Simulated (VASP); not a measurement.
# Vibrational modes of TaP

TaP in the tetragonal space group I4₁md, with a = 3.284 Å and c = 11.149 Å. The arrows show how the atoms move in one of the vibrations at the zone centre; half a period later all arrows turn round. Modes computed with PBEsol+D3(BJ) in VASP (10 × 10 × 10 k-points), at the computed lattice constants.

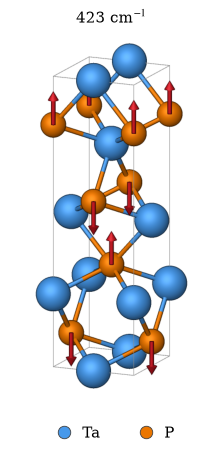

The mode at 423 cm⁻¹: only P atoms move.

Cost of the run (VASP, finite displacements, PBEsol+D3(BJ), TaP, 4 atoms, k-mesh 10×10×10, cutoff 450 eV): 6.5 min of wall time on 8 MPI ranks of Intel Xeon Platinum 8375C at 2.90GHz (Ice Lake), shared host.
